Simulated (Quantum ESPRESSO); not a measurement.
**Band-structure run, with input and output: BaS (part 1 of 2)**

BaS (Fm-3m, 2 atoms in the cell), computed with Kohn-Sham DFT of a periodic cell, PBE, spin-orbit coupling, PseudoDojo 0.4 FR PBE standard, no spin polarisation (Quantum ESPRESSO 7.5).

The structure derives from an entry of the Crystallography Open Database.

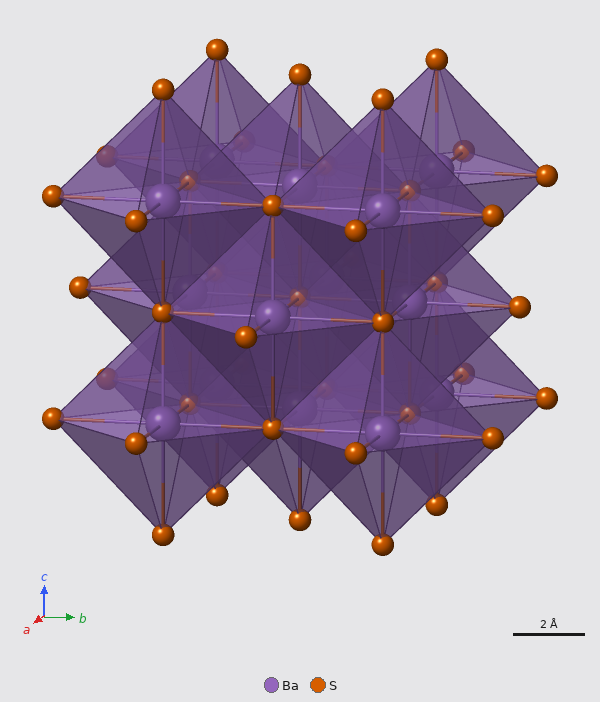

The input geometry (polyhedral view of the cell 4 times as large as that of the calculation, set on its symmetry axes, seen slightly off an axis; polyhedra are completed across the faces of the cell). An atom can appear more than once, as a periodic image.

Input:
```
&CONTROL
  calculation = 'scf'
  prefix = 'pwscf'
  outdir = './tmp'
  pseudo_dir = './pseudo'
  tprnfor = .true.
  tstress = .true.
  disk_io = 'low'
/
&SYSTEM
  ibrav = 0
  A = 4.51664456
  nat = 2
  ntyp = 2
  ecutwfc = 52
  nbnd = 28
  occupations = 'smearing'
  smearing = 'fd'
  degauss = 0.00367493
  noncolin = .true.
  lspinorb = .true.
/
&ELECTRONS
  conv_thr = 4d-10
  electron_maxstep = 120
  mixing_beta = 0.5
/
ATOMIC_SPECIES
Ba   137.3270 Ba.upf
S     32.0600 S.upf
CELL_PARAMETERS alat
   0.0000000000    0.7071067819    0.7071067819
   0.7071067819    0.0000000000    0.7071067819
   0.7071067819    0.7071067819    0.0000000000
ATOMIC_POSITIONS alat
Ba     0.0000000000    0.0000000000    0.0000000000
S      0.7071067819    0.7071067819    0.7071067819
K_POINTS automatic
7 7 7 0 0 0
```

File pp_density.in:
```
&INPUTPP
  prefix = 'pwscf'
  outdir = './tmp'
  filplot = 'density.dat'
  plot_num = 0
/
&PLOT
  nfile = 1
  filepp(1) = 'density.dat'
  iflag = 3
  output_format = 6
  fileout = 'density.cube'
/
```

File pp_potential.in:
```
&INPUTPP
  prefix = 'pwscf'
  outdir = './tmp'
  filplot = 'potential.dat'
  plot_num = 11
/
&PLOT
  nfile = 1
  filepp(1) = 'potential.dat'
  iflag = 3
  output_format = 6
  fileout = 'potential.cube'
/
```

File bands.in:
```
&CONTROL
  calculation = 'bands'
  prefix = 'pwscf'
  outdir = './tmp'
  pseudo_dir = './pseudo'
  disk_io = 'low'
  verbosity = 'high'
/
&SYSTEM
  ibrav = 0
  A = 4.51664456
  nat = 2
  ntyp = 2
  ecutwfc = 52
  nbnd = 28
  occupations = 'smearing'
  smearing = 'fd'
  degauss = 0.00367493
  noncolin = .true.
  lspinorb = .true.
/
&ELECTRONS
  conv_thr = 1d-08
  electron_maxstep = 120
  mixing_beta = 0.5
  diago_full_acc = .true.
  startingwfc = 'random'
/
ATOMIC_SPECIES
Ba   137.3270 Ba.upf
S     32.0600 S.upf
CELL_PARAMETERS alat
   0.0000000000    0.7071067819    0.7071067819
   0.7071067819    0.0000000000    0.7071067819
   0.7071067819    0.7071067819    0.0000000000
ATOMIC_POSITIONS alat
Ba     0.0000000000    0.0000000000    0.0000000000
S      0.7071067819    0.7071067819    0.7071067819
K_POINTS crystal
60
 0.0000000000  0.0000000000  0.0000000000 1
 0.0625000000  0.0000000000  0.0625000000 1
 0.1250000000  0.0000000000  0.1250000000 1
 0.1875000000  0.0000000000  0.1875000000 1
 0.2500000000  0.0000000000  0.2500000000 1
 0.3125000000  0.0000000000  0.3125000000 1
 0.3750000000  0.0000000000  0.3750000000 1
 0.4375000000  0.0000000000  0.4375000000 1
 0.5000000000  0.0000000000  0.5000000000 1
 0.5000000000  0.0625000000  0.5625000000 1
 0.5000000000  0.1250000000  0.6250000000 1
 0.5000000000  0.1875000000  0.6875000000 1
 0.5000000000  0.2500000000  0.7500000000 1
 0.4375000000  0.3125000000  0.7500000000 1
 0.3750000000  0.3750000000  0.7500000000 1
 0.3375000000  0.3375000000  0.6750000000 1
 0.3000000000  0.3000000000  0.6000000000 1
 0.2625000000  0.2625000000  0.5250000000 1
 0.2250000000  0.2250000000  0.4500000000 1
 0.1875000000  0.1875000000  0.3750000000 1
 0.1500000000  0.1500000000  0.3000000000 1
 0.1125000000  0.1125000000  0.2250000000 1
 0.0750000000  0.0750000000  0.1500000000 1
 0.0375000000  0.0375000000  0.0750000000 1
 0.0000000000  0.0000000000  0.0000000000 1
 0.0625000000  0.0625000000  0.0625000000 1
 0.1250000000  0.1250000000  0.1250000000 1
 0.1875000000  0.1875000000  0.1875000000 1
 0.2500000000  0.2500000000  0.2500000000 1
 0.3125000000  0.3125000000  0.3125000000 1
 0.3750000000  0.3750000000  0.3750000000 1
 0.4375000000  0.4375000000  0.4375000000 1
 0.5000000000  0.5000000000  0.5000000000 1
 0.5250000000  0.4500000000  0.5250000000 1
 0.5500000000  0.4000000000  0.5500000000 1
 0.5750000000  0.3500000000  0.5750000000 1
 0.6000000000  0.3000000000  0.6000000000 1
 0.6250000000  0.2500000000  0.6250000000 1
 0.5833333333  0.2500000000  0.6666666667 1
 0.5416666667  0.2500000000  0.7083333333 1
 0.5000000000  0.2500000000  0.7500000000 1
 0.5000000000  0.2857142857  0.7142857143 1
 0.5000000000  0.3214285714  0.6785714286 1
 0.5000000000  0.3571428571  0.6428571429 1
 0.5000000000  0.3928571429  0.6071428571 1
 0.5000000000  0.4285714286  0.5714285714 1
 0.5000000000  0.4642857143  0.5357142857 1
 0.5000000000  0.5000000000  0.5000000000 1
 0.4821428571  0.4821428571  0.5357142857 1
 0.4642857143  0.4642857143  0.5714285714 1
 0.4464285714  0.4464285714  0.6071428571 1
 0.4285714286  0.4285714286  0.6428571429 1
 0.4107142857  0.4107142857  0.6785714286 1
 0.3928571429  0.3928571429  0.7142857143 1
 0.3750000000  0.3750000000  0.7500000000 1
 0.6250000000  0.2500000000  0.6250000000 1
 0.5937500000  0.1875000000  0.5937500000 1
 0.5625000000  0.1250000000  0.5625000000 1
 0.5312500000  0.0625000000  0.5312500000 1
 0.5000000000  0.0000000000  0.5000000000 1
```

Machine: 1 thread of Arm Neoverse V1, 24 GiB of memory available, shared host.

Launched with:
```bash
OMP_NUM_THREADS=1 pw.x -in pw.in > pw.out
OMP_NUM_THREADS=1 pp.x -in pp_density.in > pp_density.out
OMP_NUM_THREADS=1 pp.x -in pp_potential.in > pp_potential.out
OMP_NUM_THREADS=1 pw.x -in bands.in > bands.out
```

Output:
```
This program is part of the open-source Quantum ESPRESSO suite
     for quantum simulation of materials; please cite
         "P. Giannozzi et al., J. Phys.:Condens. Matter 21 395502 (2009);
         "P. Giannozzi et al., J. Phys.:Condens. Matter 29 465901 (2017);
         "P. Giannozzi et al., J. Chem. Phys. 152 154105 (2020);
          URL
     in publications or presentations arising from this work. More details at

     Message from routine setup:
     using ibrav=0 with symmetry is DISCOURAGED, use correct ibrav instead

     G-vector sticks info
     --------------------
     sticks:   dense  smooth     PW     G-vecs:    dense   smooth      PW
     Sum        1039    1039    313                22219    22219    3647

     Using Slab Decomposition

     bravais-lattice index     =            0
     lattice parameter (alat)  =       8.5352  a.u.
     unit-cell volume          =     439.6725 (a.u.)^3
     number of atoms/cell      =            2
     number of atomic types    =            2
     number of electrons       =        16.00
     number of Kohn-Sham states=           28
     kinetic-energy cutoff     =      52.0000  Ry
     charge density cutoff     =     208.0000  Ry
     scf convergence threshold =      4.0E-10
     mixing beta               =       0.5000
     number of iterations used =            8  plain     mixing
     Exchange-correlation= PBE
                           (   1   4   3   4   0   0   0)
     Non magnetic calculation with spin-orbit

     celldm(1)=   8.535221  celldm(2)=   0.000000  celldm(3)=   0.000000
     celldm(4)=   0.000000  celldm(5)=   0.000000  celldm(6)=   0.000000

     crystal axes: (cart. coord. in units of alat)
               a(1) = (   0.000000   0.707107   0.707107 )
               a(2) = (   0.707107   0.000000   0.707107 )
               a(3) = (   0.707107   0.707107   0.000000 )

     reciprocal axes: (cart. coord. in units 2 pi/alat)
               b(1) = ( -0.707107  0.707107  0.707107 )
               b(2) = (  0.707107 -0.707107  0.707107 )
               b(3) = (  0.707107  0.707107 -0.707107 )

     PseudoPot. # 1 for Ba read from file:
     Ba.upf
     Pseudo is Norm-conserving + core correction, Zval = 10.0
     Generated using ONCVPSP code by D. R. Hamann
     Using radial grid of 1958 points, 10 beta functions with:
                l(1) =   0
                l(2) =   0
                l(3) =   1
                l(4) =   1
                l(5) =   1
                l(6) =   1
                l(7) =   2
                l(8) =   2
                l(9) =   2
               l(10) =   2

     PseudoPot. # 2 for S  read from file:
     S.upf
     Pseudo is Norm-conserving + core correction, Zval =  6.0
     Generated using ONCVPSP code by D. R. Hamann
     Using radial grid of 1146 points, 10 beta functions with:
                l(1) =   0
                l(2) =   0
                l(3) =   1
                l(4) =   1
                l(5) =   1
                l(6) =   1
                l(7) =   2
                l(8) =   2
                l(9) =   2
               l(10) =   2

     atomic species   valence    mass     pseudopotential
     Ba               10.00   137.32700     Ba( 1.00)
     S                 6.00    32.06000     S ( 1.00)

     48 Sym. Ops., with inversion, found

   Cartesian axes

     site n.     atom                  positions (alat units)
         1        Ba     tau(   1) = (   0.0000000   0.0000000   0.0000000  )
         2        S      tau(   2) = (   0.7071068   0.7071068   0.7071068  )

     number of k points=    20  Fermi-Dirac smearing, width (Ry)=  0.0037
                       cart. coord. in units 2pi/alat
        k(    1) = (   0.0000000   0.0000000   0.0000000), wk =   0.0029155
        k(    2) = (   0.1010153   0.1010153  -0.1010153), wk =   0.0233236
        k(    3) = (   0.2020305   0.2020305  -0.2020305), wk =   0.0233236
        k(    4) = (   0.3030458   0.3030458  -0.3030458), wk =   0.0233236
        k(    5) = (   0.2020305  -0.0000000   0.0000000), wk =   0.0174927
        k(    6) = (   0.3030458   0.1010153  -0.1010153), wk =   0.0699708
        k(    7) = (   0.4040610   0.2020305  -0.2020305), wk =   0.0699708
        k(    8) = (  -0.2020305  -0.4040610   0.4040610), wk =   0.0699708
        k(    9) = (  -0.1010153  -0.3030458   0.3030458), wk =   0.0699708
        k(   10) = (  -0.0000000  -0.2020305   0.2020305), wk =   0.0349854
        k(   11) = (   0.4040610  -0.0000000   0.0000000), wk =   0.0174927
        k(   12) = (   0.5050763   0.1010153  -0.1010153), wk =   0.0699708
        k(   13) = (  -0.1010153  -0.5050763   0.5050763), wk =   0.0699708
        k(   14) = (   0.0000000  -0.4040610   0.4040610), wk =   0.0349854
        k(   15) = (   0.6060915  -0.0000000   0.0000000), wk =   0.0174927
        k(   16) = (  -0.0000000  -0.6060915   0.6060915), wk =   0.0349854
        k(   17) = (   0.4040610   0.2020305   0.0000000), wk =   0.0699708
        k(   18) = (  -0.2020305  -0.4040610   0.6060915), wk =   0.1399417
        k(   19) = (  -0.1010153  -0.5050763   0.7071068), wk =   0.0699708
        k(   20) = (   0.0000000  -0.4040610   0.6060915), wk =   0.0699708

     Dense  grid:    22219 G-vectors     FFT dimensions: (  40,  40,  40)

     Initial potential from superposition of free atoms

     starting charge      15.9834, renormalised to      16.0000
     Starting wfcs are   18 randomized atomic wfcs +   10 random wfcs

     Self-consistent Calculation

     iteration #  1     ecut=    52.00 Ry     beta= 0.50
     Davidson diagonalization with overlap
     ethr =  1.00E-02,  avg # of iterations =  8.3

     Threshold (ethr) on eigenvalues was too large:
     Diagonalizing with lowered threshold

     Davidson diagonalization with overlap
     ethr =  8.38E-04,  avg # of iterations =  2.0

     total energy              =     -78.55627863 Ry
     estimated scf accuracy    <       0.13273640 Ry

     iteration #  2     ecut=    52.00 Ry     beta= 0.50
     Davidson diagonalization with overlap
     ethr =  8.30E-04,  avg # of iterations =  2.2

     total energy              =     -78.58814063 Ry
     estimated scf accuracy    <       0.01452122 Ry

     iteration #  3     ecut=    52.00 Ry     beta= 0.50
     Davidson diagonalization with overlap
     ethr =  9.08E-05,  avg # of iterations =  3.5

     total energy              =     -78.59127215 Ry
     estimated scf accuracy    <       0.00186029 Ry

     iteration #  4     ecut=    52.00 Ry     beta= 0.50
     Davidson diagonalization with overlap
     ethr =  1.16E-05,  avg # of iterations =  3.8

     total energy              =     -78.59139416 Ry
     estimated scf accuracy    <       0.00003492 Ry

     iteration #  5     ecut=    52.00 Ry     beta= 0.50
     Davidson diagonalization with overlap
     ethr =  2.18E-07,  avg # of iterations =  3.0

     total energy              =     -78.59140503 Ry
     estimated scf accuracy    <       0.00000136 Ry

     iteration #  6     ecut=    52.00 Ry     beta= 0.50
     Davidson diagonalization with overlap
     ethr =  8.48E-09,  avg # of iterations =  2.4

     total energy              =     -78.59140583 Ry
     estimated scf accuracy    <       0.00000011 Ry

     iteration #  7     ecut=    52.00 Ry     beta= 0.50
     Davidson diagonalization with overlap
     ethr =  6.96E-10,  avg # of iterations =  2.0

     total energy              =     -78.59140586 Ry
     estimated scf accuracy    <          3.1E-09 Ry

     iteration #  8     ecut=    52.00 Ry     beta= 0.50
     Davidson diagonalization with overlap
     ethr =  1.94E-11,  avg # of iterations =  3.4
```

The PBE band structure with spin-orbit coupling behind this (2 atoms in its input) took 3.8 min of wall time on one thread of Arm Neoverse V1. The machine was shared with other jobs.
